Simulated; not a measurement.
# Silver, fcc: HSE06 after PBE

Aim: see what exact exchange does to the levels, and what it costs. Spin polarisation is left out. The cell comes from an earlier PBE relaxation. Exact exchange is dear, so the k-mesh is coarse, and PBE is run on the same mesh for comparison.

Program: an electronic-structure code. Level of theory: DFT, plane waves (420 eV) with PBE-made PAW files, scalar-relativistic; functionals as named at each step. These are calculated values, not measurements.

## 1. The system as given

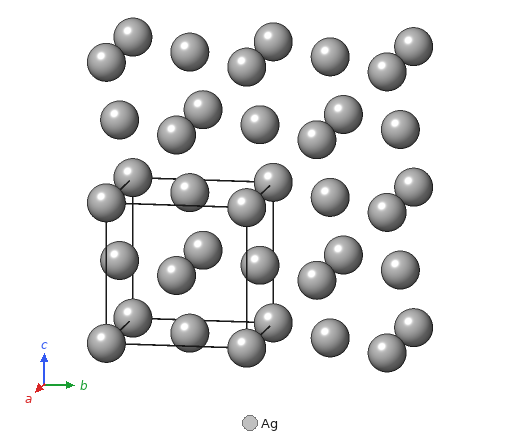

The structure, seen slightly off an axis (silver light grey). 1×2×2 conventional cells are drawn; the run uses a primitive one. Any atoms on the faces are drawn again on the opposite ones.

As a file:

```cif
data_structure
_symmetry_space_group_name_H-M 'Fm-3m'
_symmetry_Int_Tables_number 225
_cell_length_a 4.1469
_cell_length_b 4.1469
_cell_length_c 4.1469
_cell_angle_alpha 90.000
_cell_angle_beta 90.000
_cell_angle_gamma 90.000
_cell_volume 71.31
loop_
_atom_site_label
_atom_site_type_symbol
_atom_site_symmetry_multiplicity
_atom_site_Wyckoff_symbol
_atom_site_fract_x
_atom_site_fract_y
_atom_site_fract_z
_atom_site_occupancy
Ag1 Ag 4 a 0.00000 0.00000 0.00000 1
```

## 2. PBE, coarse mesh

The run with PBE.

Input file input.yaml:

```yaml
crystal:
  lattice:
    - [0.0, 2.0734381472, 2.0734381472]
    - [2.0734381472, 0.0, 2.0734381472]
    - [2.0734381472, 2.0734381472, 0.0]
  atoms:
    - { symbol: Ag, position: [0.0, 0.0, 0.0] }
hamiltonian:
  xc: pbe
  pseudopotentials:
    kind: paw
    paw:
      Ag: "pseudopotentials/Ag.paw"
basis:
  ecutwfc: 420
  fft_grid_basis: typed
kpoints:
  mp_grid: { grid: [7, 7, 7], shift: [0, 0, 0] }
magnetization:
  spin_polarized: false
scf:
  occupations: { method: fermi_dirac, width: 0.1 }
```

The log of the run (excerpt; [...] marks lines left out):

```text
Warning: RAYON_NUM_THREADS=4 ignored (pool sized by the plan → 4); use --threads N
[...]
Pseudopotentials: kind: paw
Pseudopotential: Ag, paw, valence charge 19, recommended cutoff 420 eV (normal), <dir>
Functional definition: PBE
[...]
Crystal: 1 atoms, lattice volume = 17.828 Å³
Basis set: ecut = 420 eV, 339 PW (Γ)
Bands: 14, of which v1, the nominal top of the filled ones, is band 10 counted from 1 (9 counted from 0)
Symmetry: 48 space group operations
Space group: Fm-3m (ITA 225), of the structure as read, at distance tolerance 2.6e-5 Å
k-points: 20 of 343
[...]
SCF iter   1: F=—  HF=-7590.604268 eV  |F-HF|=—  |Δ(HF+E_count)|=         —  Δρ=8.86e-4  dr2=5.52e-5  ethr=1.77e-3  ⟨swp⟩=4.8  Hψ=1392  notcnv=0
[...]
SCF iter   6: F=-7590.604437 eV  HF=-7590.604437 eV  |F-HF|=3.18e-11  |Δ(HF+E_count)|=   2.68e-9  Δρ=9.72e-7  dr2=1.16e-10  ethr=1.56e-11  ⟨swp⟩=1.0  Hψ=805  notcnv=0
[...]
SCF converged after 6 iterations
Free energy (F): -7590.604437 eV
[...]
E sigma→0 (E₀):  -7590.602732 eV
Entropy (-TS):   -0.003409 eV (-3.409 meV/atom)
Fermi energy:    16.768379 eV
[...]
```

Wall time 0.32 s (4 threads of an x86-64 CPU, shared host); peak memory 0.37 GiB.

## 3. HSE06 on the coarse mesh

The run with HSE06.

Edit input.yaml of step 2 so:

```diff
@@ -8,3 +8,3 @@
 hamiltonian:
-  xc: pbe
+  xc: hse06
   pseudopotentials:
```

The log of the run (excerpt; [...] marks lines left out):

```text
Warning: RAYON_NUM_THREADS=4 ignored (pool sized by the plan → 4); use --threads N
[...]
[... 2 set-up lines as earlier in the session ...]
Functional definition: HSE06
[...]
Crystal: 1 atoms, lattice volume = 17.828 Å³
Basis set: ecut = 420 eV, 339 PW (Γ)
Bands: 14, of which v1, the nominal top of the filled ones, is band 10 counted from 1 (9 counted from 0)
[... 2 set-up lines as earlier in the session ...]
k-points: 20 of 343
[...]
SCF iter   1: F=—  HF=-7590.604588 eV  |F-HF|=—  |Δ(HF+E_count)|=         —  Δρ=2.33e-3  dr2=6.28e-4  ethr=1.77e-3  ⟨swp⟩=7.2  Hψ=1168  notcnv=0
[...]
Frozen-core exchange: fock
[...]
SCF 2 stopped early in 6 iterations: F = -7593.867376 eV  dr2 = 1.23e-7
hybrid outer 1: dexx = +4.389e-3 eV, tail = 1.15e-5 eV
[...]
Frozen-core exchange: fock
[...]
hybrid outer 2: dexx = +1.543e-7 eV, tail = 5.63e-8 eV, Δε = 1.32e-3 eV (about 9.11e-5 eV left of the loop's levels)
hybrid SCF converged: 2 outer / 8 inner (+5 warm-up), last move |dexx| = 1.54e-7 eV, tail = 5.63e-8 eV
Stability not checked: this state was not tested for a lower state beside it, because the functional holds exact exchange (a hybrid, or Hartree-Fock), whose exchange loop this test does not read (fock_operator; see scf.lower_state_search)
Free energy (F): -7593.867460 eV
Frozen-core exchange: fock
[...]
E sigma→0 (E₀):  -7593.865548 eV
Entropy (-TS):   -0.003825 eV (-3.825 meV/atom)
Fermi energy:    16.746429 eV
[...]
--- Band table (eV; the first three rows and the last of 20) ---
  k-point 0: bands = ["-80.6735", "-42.7414", "-42.7414", "-42.7414", "7.8926", "10.2527", "10.2527", "10.2527", "11.2465", "11.2465", "32.8447", "36.4033"]
[...]
  guard bands above this table: 2 of the run's 14 bands. The solve was not asked for them (output.publish_guard_bands: true or output.eigenvalues: true publishes all)
```

Run time: 4.1 s. Hardware: 4 threads of an x86-64 CPU, shared host; peak memory 0.86 GiB.

## 4. The functionals compared

```tsv
functional	gap on the mesh	Fermi energy (eV)	SCF cycles	exchange loops	CPU time
PBE	none (levels filled in part)	16.768	6	-	0.54 s
HSE06	none (levels filled in part)	16.746	13	2	11 s
```

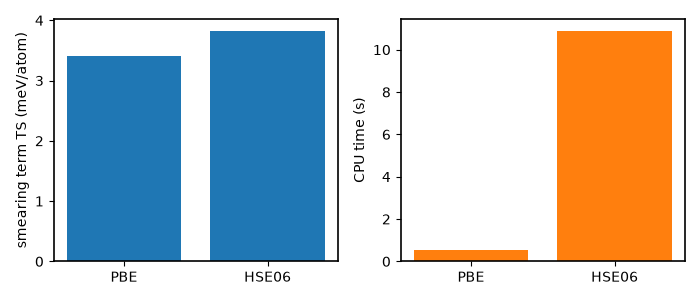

Smearing term and CPU time by functional.

## 5. What came out

| quantity | value |
| --- | --- |
| PBE: gap | none (levels filled in part) |
| HSE06: gap | none (levels filled in part) |
| HSE06: SCF cycles, exchange loops | 13, 2 |
| HSE06: CPU time over that of PBE | 20 |

**Reading.** Neither PBE nor HSE06 shows a clean gap on this mesh. The hybrid took 20 times as much CPU time as PBE on the same settings. The exchange operator of HSE06 was renewed in 2 outer loops. The cell taken over is 5 % larger than the measured one (17.06 Å³/atom, COD). The total energies in the logs cannot be compared from one functional to another.
